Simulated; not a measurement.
**C2H7NO: one molecule under many settings**

How do the results and run time of C2H7NO respond when the settings are drawn wide?

The runs use an electronic-structure code, Gaussian basis; the settings change from run to run.

### Step 1. The relaxed structure

An earlier PBE0-D4 in a triple-zeta def2 set relaxation fixed the geometry.

SMILES `CC(N)O`, 11 atoms, charge 0, spin multiplicity 1.

Atoms are counted from 1 here; the program's logs count them from 0.

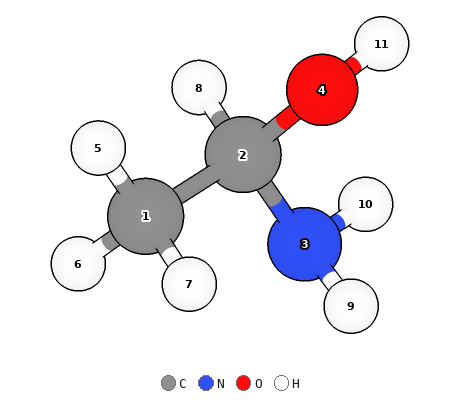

The geometry (carbon grey, nitrogen blue, oxygen red, hydrogen white); atoms are numbered from 1 in the order of the file.

### Step 2. B2GP-PLYP/def2-SVPD

Options: unrestricted orbitals.

in.yaml

```yaml
crystal:
  periodic: [false, false, false]
  atoms:
    - {symbol: C, position_ang: [-0.562840, 0.883569, -0.737132]}
    - {symbol: C, position_ang: [-0.221597, -0.264084, 0.182587]}
    - {symbol: N, position_ang: [0.813001, 0.120280, 1.100218]}
    - {symbol: O, position_ang: [0.112469, -1.360562, -0.664938]}
    - {symbol: H, position_ang: [-1.354887, 0.593711, -1.427718]}
    - {symbol: H, position_ang: [-0.883165, 1.748852, -0.157332]}
    - {symbol: H, position_ang: [0.316610, 1.159606, -1.325391]}
    - {symbol: H, position_ang: [-1.100084, -0.530361, 0.785905]}
    - {symbol: H, position_ang: [1.669591, 0.329479, 0.600749]}
    - {symbol: H, position_ang: [1.009341, -0.605309, 1.777510]}
    - {symbol: H, position_ang: [0.266858, -2.132181, -0.113960]}
basis:
  gaussian: {orbitals: def2-SVPD}
magnetization: {spin_polarized: true, initial_magnetization: 0}
hamiltonian: {xc: {name: B2GP-PLYP}}
output: {forces: true}
```

Launch:

```console
$ dft run in.yaml --threads 2 --pin off --events-out ev --progress --plain --max-ram 4352MiB
```

The log of the run:

```text
Functional definition: B2GP-PLYP
  name "B2GP-PLYP"
  cite "Karton, Tarnopolsky, Lamère, Schatz & Martin, J. Phys. Chem. A 112, 12868 (2008) doi:10.1021/jp801805p"
  cite "Becke, Phys. Rev. A 38, 3098 (1988) doi:10.1103/PhysRevA.38.3098"
  cite "Lee, Yang & Parr, Phys. Rev. B 37, 785 (1988) doi:10.1103/PhysRevB.37.785"
  parameter a = 0.65
  parameter c = 0.36
  exchange = (1 - a)*b88_x + a*exact_x
  correlation = (1 - c)*lyp_c + c*(mp2_os + mp2_ss)
1372 factors; integrals over basis functions are off by at most 9.4e-4 eV
mean field evaluation 1: about -5701.9829 eV, gradient 3.4e1 eV
mean field evaluation 2: about -5702.0147 eV, gradient 3.4e1 eV
mean field evaluation 4: about -5706.7485 eV, gradient 2.6e0 eV
mean field evaluation 8: about -5706.7801 eV, gradient 6.2e-2 eV
mean field evaluation 16: about -5706.7802 eV, gradient 1.3e-5 eV
mean field -5706.78015197 eV, -209.7203023904 hartree, gradient 3.3e-6 eV, S^2 0.000000; 0 other end points of the search recorded, 0 dependent functions left out
4 core orbitals not correlated: weight in the atoms' cores, before any rotation towards them, 1.000 or more for the frozen orbitals, at most 0.000 for the correlated occupied ones
reference -5706.78027078 eV, -209.7203067564 hartree; 13, 13 occupied and 122, 122 virtual orbitals, 1372 factors
second order -21.38838465 eV of doubles, -0.00000000 eV of singles
the calculation of the forces begins
Total energy: -5714.48008925 eV, -210.0032698662 hartree
Atom 0 at    -0.562840     0.883569    -0.737132 Å, force    -0.030975     0.047446    -0.039001 eV/Å
Atom 1 at    -0.221597    -0.264084     0.182587 Å, force    -0.173500     0.161954     0.009257 eV/Å
Atom 2 at     0.813001     0.120280     1.100218 Å, force     0.052229    -0.051675     0.012229 eV/Å
Atom 3 at     0.112469    -1.360562    -0.664938 Å, force     0.051492    -0.137265     0.021471 eV/Å
Atom 4 at    -1.354887     0.593711    -1.427718 Å, force    -0.106699    -0.043160    -0.094454 eV/Å
Atom 5 at    -0.883165     1.748852    -0.157332 Å, force    -0.045762     0.114309     0.079756 eV/Å
Atom 6 at     0.316610     1.159606    -1.325391 Å, force     0.120190     0.025070    -0.065639 eV/Å
Atom 7 at    -1.100084    -0.530361     0.785905 Å, force    -0.061646    -0.045831     0.033538 eV/Å
Atom 8 at     1.669591     0.329479     0.600749 Å, force     0.118690     0.057207    -0.006598 eV/Å
Atom 9 at     1.009341    -0.605309     1.777510 Å, force     0.047214    -0.033164     0.112892 eV/Å
Atom 10 at     0.266858    -2.132181    -0.113960 Å, force     0.028768    -0.094891    -0.063451 eV/Å
Dipole moment:     0.073021    -0.182734     0.241018 e Å
```

Run time: 16 s. Hardware: 2 threads of Arm Neoverse V2, shared host; peak memory 0.82 GiB.

Largest force 0.238 eV/Å, dipole 1.49 D, ⟨S²⟩ 0.000.

### Step 3. B2PLYP/pcseg-2

This run has coordinates scaled by 0.92, relativity set to scalar, the search for lower states set to light.

in.yaml

```yaml
crystal:
  periodic: [false, false, false]
  atoms:
    - {symbol: C, position_ang: [-0.517812, 0.812883, -0.678162]}
    - {symbol: C, position_ang: [-0.203869, -0.242958, 0.167980]}
    - {symbol: N, position_ang: [0.747961, 0.110658, 1.012201]}
    - {symbol: O, position_ang: [0.103471, -1.251717, -0.611743]}
    - {symbol: H, position_ang: [-1.246496, 0.546214, -1.313500]}
    - {symbol: H, position_ang: [-0.812512, 1.608944, -0.144745]}
    - {symbol: H, position_ang: [0.291282, 1.066838, -1.219360]}
    - {symbol: H, position_ang: [-1.012077, -0.487932, 0.723032]}
    - {symbol: H, position_ang: [1.536024, 0.303120, 0.552689]}
    - {symbol: H, position_ang: [0.928594, -0.556884, 1.635310]}
    - {symbol: H, position_ang: [0.245510, -1.961606, -0.104843]}
basis:
  gaussian: {orbitals: pcseg-2}
hamiltonian: {xc: {name: B2PLYP}, pseudopotentials: {relativity: scalar}}
scf: {lower_state_search: light}
output: {forces: true}
```

Launched as before.

The log of the run:

```text
Functional definition: B2PLYP
  name "B2PLYP"
  cite "Grimme, J. Chem. Phys. 124, 034108 (2006) doi:10.1063/1.2148954"
  cite "Becke, Phys. Rev. A 38, 3098 (1988) doi:10.1103/PhysRevA.38.3098"
  cite "Lee, Yang & Parr, Phys. Rev. B 37, 785 (1988) doi:10.1103/PhysRevB.37.785"
  parameter a = 0.53
  parameter c = 0.27
  exchange = (1 - a)*b88_x + a*exact_x
  correlation = (1 - c)*lyp_c + c*(mp2_os + mp2_ss)
1250 factors; integrals over basis functions are off by at most 9.3e-4 eV
mean field evaluation 1: about -5707.5813 eV, gradient 6.9e1 eV
mean field evaluation 2: about -5707.7534 eV, gradient 6.9e1 eV
mean field evaluation 4: about -5716.7666 eV, gradient 5.1e0 eV
mean field evaluation 8: about -5716.8269 eV, gradient 5.2e-1 eV
mean field evaluation 16: about -5716.8274 eV, gradient 1.1e-4 eV
mean field -5716.82735962 eV, -210.0895304612 hartree, gradient 6.9e-6 eV, S^2 0.000000; 0 other end points of the search recorded, 0 dependent functions left out
4 core orbitals not correlated: weight in the atoms' cores, before any rotation towards them, 1.000 or more for the frozen orbitals, at most 0.000 for the correlated occupied ones
reference -5716.82751846 eV, -210.0895362987 hartree; 13, 13 occupied and 201, 201 virtual orbitals, 1250 factors
second order -25.59532192 eV of doubles, -0.00000000 eV of singles
the calculation of the forces begins
Total energy: -5723.73825538 eV, -210.3435011962 hartree
Relativity: scalar
Atom 0 at    -0.517812     0.812883    -0.678162 Å, force    -0.812658     1.376170    -0.783375 eV/Å
Atom 1 at    -0.203869    -0.242958     0.167980 Å, force    -1.754258     0.271905     0.279869 eV/Å
Atom 2 at     0.747961     0.110658     1.012201 Å, force     0.126050     3.260067     3.139367 eV/Å
Atom 3 at     0.103471    -1.251717    -0.611743 Å, force     0.552811    -1.016497    -5.927953 eV/Å
Atom 4 at    -1.246496     0.546214    -1.313500 Å, force    -2.655043    -0.825298    -2.397290 eV/Å
Atom 5 at    -0.812512     1.608944    -0.144745 Å, force    -1.105937     3.003919     1.795407 eV/Å
Atom 6 at     0.291282     1.066838    -1.219360 Å, force     2.890908     0.970299    -1.983771 eV/Å
Atom 7 at    -1.012077    -0.487932     0.723032 Å, force    -3.081960    -0.829501     2.023998 eV/Å
Atom 8 at     1.536024     0.303120     0.552689 Å, force     3.935254     1.227630    -2.016530 eV/Å
Atom 9 at     0.928594    -0.556884     1.635310 Å, force     0.970807    -3.028620     3.329414 eV/Å
Atom 10 at     0.245510    -1.961606    -0.104843 Å, force     0.934023    -4.410076     2.540864 eV/Å
Dipole moment:     0.085698    -0.224726     0.217720 e Å
```

Wall time 17 s (2 threads of Arm Neoverse V2, shared host); peak memory 0.69 GiB.

Largest force 6.040 eV/Å, dipole 1.56 D.

### Step 4. RPA/STO-3G

in.yaml

```yaml
crystal:
  periodic: [false, false, false]
  atoms:
    - {symbol: C, position_ang: [-0.562840, 0.883569, -0.737132]}
    - {symbol: C, position_ang: [-0.221597, -0.264084, 0.182587]}
    - {symbol: N, position_ang: [0.813001, 0.120280, 1.100218]}
    - {symbol: O, position_ang: [0.112469, -1.360562, -0.664938]}
    - {symbol: H, position_ang: [-1.354887, 0.593711, -1.427718]}
    - {symbol: H, position_ang: [-0.883165, 1.748852, -0.157332]}
    - {symbol: H, position_ang: [0.316610, 1.159606, -1.325391]}
    - {symbol: H, position_ang: [-1.100084, -0.530361, 0.785905]}
    - {symbol: H, position_ang: [1.669591, 0.329479, 0.600749]}
    - {symbol: H, position_ang: [1.009341, -0.605309, 1.777510]}
    - {symbol: H, position_ang: [0.266858, -2.132181, -0.113960]}
basis:
  gaussian: {orbitals: STO-3G}
hamiltonian: {xc: {name: HF}}
correlation: {method: rpa}
```

Same command.

The log of the run:

```text
Functional definition: HF
  name "HF"
  cite "Fock, Z. Phys. 61, 126 (1930) doi:10.1007/BF01340294"
  parent pbe
  exchange = exact_x
  correlation = 0
384 factors; integrals over basis functions are off by at most 3.0e-5 eV
mean field evaluation 1: about -5615.4102 eV, gradient 2.5e1 eV
mean field evaluation 2: about -5615.6739 eV, gradient 2.5e1 eV
mean field evaluation 4: about -5617.7221 eV, gradient 1.3e0 eV
mean field evaluation 8: about -5617.7281 eV, gradient 1.2e-5 eV
mean field -5617.72813214 eV, -206.4477010233 hartree, gradient 1.3e-6 eV, S^2 0.000000; 0 other end points of the search recorded, 0 dependent functions left out
4 core orbitals not correlated: weight in the atoms' cores, before any rotation towards them, 1.000 or more for the frozen orbitals, at most 0.000 for the correlated occupied ones
reference -5617.72813214 eV, -206.4477010233 hartree; 13, 13 occupied and 10, 10 virtual orbitals, 384 factors
Total energy: -5624.35001190 eV, -206.6910506159 hartree
```

It took 0.15 s on 2 threads of Arm Neoverse V2, shared host.

### Step 5. wB97/def2-TZVP

in.yaml: that of step 4 with these lines changed.

```diff
@@ -15,4 +15,4 @@
 basis:
-  gaussian: {orbitals: STO-3G}
-hamiltonian: {xc: {name: HF}}
-correlation: {method: rpa}
+  gaussian: {orbitals: def2-TZVP}
+hamiltonian: {xc: {name: wB97}}
+output: {forces: true}
```

The command is unchanged.

The log of the run:

```text
Functional definition: wB97
  name "wB97"
  cite "Chai & Head-Gordon, J. Chem. Phys. 128, 084106 (2008) doi:10.1063/1.2834918"
  cite "Becke, J. Chem. Phys. 107, 8554 (1997) doi:10.1063/1.475007"
  parameter omega = 0.4/bohr
  parameter cx1 = 1.13116
  parameter cx2 = -2.74915
  parameter cx3 = 12.0900
  parameter cx4 = -5.71642
  parameter css1 = -2.55352
  parameter css2 = 11.8926
  parameter css3 = -26.9452
  parameter css4 = 17.0927
  parameter cos1 = 3.99051
  parameter cos2 = -17.0066
  parameter cos3 = 1.07292
  parameter cos4 = 8.88211
  # The coefficients of nought are those of the uniform gas.
  exchange = spin_sum(e_x_unif_sr(omega)*poly(b97_u_x, 1, cx1, cx2, cx3, cx4)) + exact_x_lr(omega)
  correlation = spin_sum(e_c_pw_same_spin*poly(b97_u_same, 1, css1, css2, css3, css4))
      + integral(e_c_pw_opposite_spin*poly(b97_u_opposite, 1, cos1, cos2, cos3, cos4))
974 factors; their error is unknown
338 factors; integrals over basis functions are off by at most 1.4e-5 eV
mean field evaluation 1: about -5720.9422 eV, gradient 5.6e1 eV
mean field evaluation 2: about -5722.8283 eV, gradient 4.9e1 eV
mean field evaluation 4: about -5726.6492 eV, gradient 2.2e0 eV
mean field evaluation 8: about -5726.6569 eV, gradient 2.9e-2 eV
mean field evaluation 16: about -5726.6194 eV, gradient 1.1e-4 eV
mean field -5726.61940122 eV, -210.4493813526 hartree, gradient 4.5e-5 eV, S^2 0.000000; 0 other end points of the search recorded, 0 dependent functions left out
the calculation of the forces begins
reference -5726.61939178 eV, -210.4493810059 hartree; 17, 17 occupied and 149, 149 virtual orbitals, 974 factors
Total energy: -5726.61939178 eV, -210.4493810059 hartree
Atom 0 at    -0.562840     0.883569    -0.737132 Å, force    -0.036019     0.104978    -0.087711 eV/Å
Atom 1 at    -0.221597    -0.264084     0.182587 Å, force    -0.223707     0.069263     0.042442 eV/Å
Atom 2 at     0.813001     0.120280     1.100218 Å, force     0.174063    -0.021700     0.092276 eV/Å
Atom 3 at     0.112469    -1.360562    -0.664938 Å, force     0.077508    -0.108558    -0.045143 eV/Å
Atom 4 at    -1.354887     0.593711    -1.427718 Å, force    -0.022234    -0.011724    -0.018466 eV/Å
Atom 5 at    -0.883165     1.748852    -0.157332 Å, force    -0.010588     0.026473     0.021827 eV/Å
Atom 6 at     0.316610     1.159606    -1.325391 Å, force     0.033244    -0.003915    -0.005954 eV/Å
Atom 7 at    -1.100084    -0.530361     0.785905 Å, force    -0.016488    -0.026660     0.001968 eV/Å
Atom 8 at     1.669591     0.329479     0.600749 Å, force     0.012750     0.018705    -0.011373 eV/Å
Atom 9 at     1.009341    -0.605309     1.777510 Å, force    -0.000013     0.004040     0.017609 eV/Å
Atom 10 at     0.266858    -2.132181    -0.113960 Å, force     0.011484    -0.050901    -0.007474 eV/Å
Dipole moment:     0.091592    -0.214650     0.242113 e Å
```

Wall time 6.5 s (2 threads of Arm Neoverse V2, shared host); peak memory 0.26 GiB.

Largest force 0.238 eV/Å, dipole 1.62 D.

### Step 6. PBE0/cc-pVTZ

Set apart from the defaults: density fitting with cc-pVTZ-jkfit, D3(BJ) with three-body dispersion.

in.yaml: that of step 5 with these lines changed.

```diff
@@ -15,4 +15,4 @@
 basis:
-  gaussian: {orbitals: def2-TZVP}
-hamiltonian: {xc: {name: wB97}}
+  gaussian: {orbitals: cc-pVTZ, fitting: {mean_field: cc-pVTZ-jkfit}}
+hamiltonian: {xc: {name: PBE0}, dispersion: d3bjatm}
 output: {forces: true}
```

Launched as before.

The log of the run:

```text
Functional definition: PBE0
  name "PBE0"
  cite "Adamo & Barone, J. Chem. Phys. 110, 6158 (1999) doi:10.1063/1.478522"
  cite "Perdew, Burke & Ernzerhof, Phys. Rev. Lett. 77, 3865 (1996) doi:10.1103/PhysRevLett.77.3865"
  parent pbe
  parameter a = 0.25
  parameter kappa = 0.804
  parameter beta = 0.06672455060314922
  exchange = (1 - a)*pbe_x(kappa = kappa, mu = beta*pi^2/3) + a*exact_x
  correlation = pbe_c(beta = beta)
526 factors; integrals over basis functions are off by at most 6.8e-1 eV
mean field evaluation 1: about -5711.8136 eV, gradient 6.9e1 eV
mean field evaluation 2: about -5706.3986 eV, gradient 8.5e1 eV
mean field evaluation 4: about -5720.8720 eV, gradient 3.2e0 eV
mean field evaluation 8: about -5720.8882 eV, gradient 4.9e-2 eV
mean field -5720.88824418 eV, -210.2387652162 hartree, gradient 4.9e-5 eV, S^2 0.000000; 0 other end points of the search recorded, 0 dependent functions left out
the calculation of the forces begins
reference -5720.88827093 eV, -210.2387661993 hartree; 17, 17 occupied and 201, 201 virtual orbitals, 526 factors
Total energy: -5721.03405345 eV, -210.2441236082 hartree
Atom 0 at    -0.562840     0.883569    -0.737132 Å, force    -0.013531     0.022256    -0.014307 eV/Å
Atom 1 at    -0.221597    -0.264084     0.182587 Å, force    -0.000230    -0.071148     0.011084 eV/Å
Atom 2 at     0.813001     0.120280     1.100218 Å, force     0.018911     0.056076     0.042732 eV/Å
Atom 3 at     0.112469    -1.360562    -0.664938 Å, force     0.003964    -0.053105     0.017258 eV/Å
Atom 4 at    -1.354887     0.593711    -1.427718 Å, force     0.018039     0.005184     0.014799 eV/Å
Atom 5 at    -0.883165     1.748852    -0.157332 Å, force     0.010298    -0.018957    -0.013285 eV/Å
Atom 6 at     0.316610     1.159606    -1.325391 Å, force    -0.016993    -0.011108     0.015717 eV/Å
Atom 7 at    -1.100084    -0.530361     0.785905 Å, force     0.021477     0.017135    -0.013420 eV/Å
Atom 8 at     1.669591     0.329479     0.600749 Å, force    -0.029294    -0.035195     0.014305 eV/Å
Atom 9 at     1.009341    -0.605309     1.777510 Å, force     0.001880     0.010260    -0.040503 eV/Å
Atom 10 at     0.266858    -2.132181    -0.113960 Å, force    -0.014520     0.078603    -0.034378 eV/Å
Dipole moment:     0.091872    -0.199164     0.230128 e Å
```

It took 2.7 s on 2 threads of Arm Neoverse V2, shared host; peak memory 0.29 GiB.

Largest force 0.087 eV/Å, dipole 1.53 D.

### Step 7. revPBE0/cc-pVDZ

This run has a point charge of -1.00 e beside it, D4 dispersion, relativity set to none.

in.yaml: that of step 6 with these lines changed.

```diff
@@ -15,4 +15,4 @@
 basis:
-  gaussian: {orbitals: cc-pVTZ, fitting: {mean_field: cc-pVTZ-jkfit}}
-hamiltonian: {xc: {name: PBE0}, dispersion: d3bjatm}
+  gaussian: {orbitals: cc-pVDZ, point_charges: [{charge: -1.00, position_ang: [5.192, 0.155, -0.244]}]}
+hamiltonian: {xc: {name: revPBE0}, dispersion: d4, pseudopotentials: {relativity: none}}
 output: {forces: true}
```

Launched as before.

The log of the run:

```text
Functional definition: revPBE0
  name "revPBE0"
  cite "Zhang & Yang, Phys. Rev. Lett. 80, 890 (1998) doi:10.1103/PhysRevLett.80.890"
  cite "Adamo & Barone, J. Chem. Phys. 110, 6158 (1999) doi:10.1063/1.478522"
  cite "Perdew, Burke & Ernzerhof, Phys. Rev. Lett. 77, 3865 (1996) doi:10.1103/PhysRevLett.77.3865"
  parameter a = 0.25
  parameter kappa = 1.245
  parameter beta = 0.06672455060314922
  exchange = (1 - a)*pbe_x(kappa = kappa, mu = beta*pi^2/3) + a*exact_x
  correlation = pbe_c(beta = beta)
828 factors; integrals over basis functions are off by at most 1.1e-3 eV
mean field evaluation 1: about -5715.8173 eV, gradient 5.8e1 eV
mean field evaluation 2: about -5713.5646 eV, gradient 6.7e1 eV
mean field evaluation 4: about -5722.7775 eV, gradient 1.8e0 eV
mean field evaluation 8: about -5723.0706 eV, gradient 2.9e-1 eV
mean field evaluation 16: about -5723.0708 eV, gradient 3.2e-5 eV
mean field -5723.07076886 eV, -210.3189715189 hartree, gradient 3.2e-5 eV, S^2 0.000000; 0 other end points of the search recorded, 0 dependent functions left out
the calculation of the forces begins
reference -5723.07079734 eV, -210.3189725654 hartree; 17, 17 occupied and 74, 74 virtual orbitals, 828 factors
Total energy: -5723.45195914 eV, -210.3329800033 hartree
Atom 0 at    -0.562840     0.883569    -0.737132 Å, force     0.030201    -0.054414     0.008464 eV/Å
Atom 1 at    -0.221597    -0.264084     0.182587 Å, force     0.549812    -0.233713     0.160166 eV/Å
Atom 2 at     0.813001     0.120280     1.100218 Å, force    -0.519395     0.475861     0.088413 eV/Å
Atom 3 at     0.112469    -1.360562    -0.664938 Å, force    -0.260855     0.006527    -0.457414 eV/Å
Atom 4 at    -1.354887     0.593711    -1.427718 Å, force    -0.247581    -0.090309    -0.219791 eV/Å
Atom 5 at    -0.883165     1.748852    -0.157332 Å, force    -0.074494     0.249486     0.170167 eV/Å
Atom 6 at     0.316610     1.159606    -1.325391 Å, force     0.229188     0.055323    -0.125440 eV/Å
Atom 7 at    -1.100084    -0.530361     0.785905 Å, force    -0.356411    -0.065386     0.202968 eV/Å
Atom 8 at     1.669591     0.329479     0.600749 Å, force     0.455289    -0.053654    -0.131140 eV/Å
Atom 9 at     1.009341    -0.605309     1.777510 Å, force     0.146725    -0.251170     0.049019 eV/Å
Atom 10 at     0.266858    -2.132181    -0.113960 Å, force     0.144834    -0.034619     0.205886 eV/Å
Dipole moment:     0.275101    -0.192868     0.228402 e Å
```

Wall time 1.6 s (2 threads of Arm Neoverse V2, shared host).

Largest force 0.710 eV/Å, dipole 1.95 D.

(Part 1 of 2 ends here.)
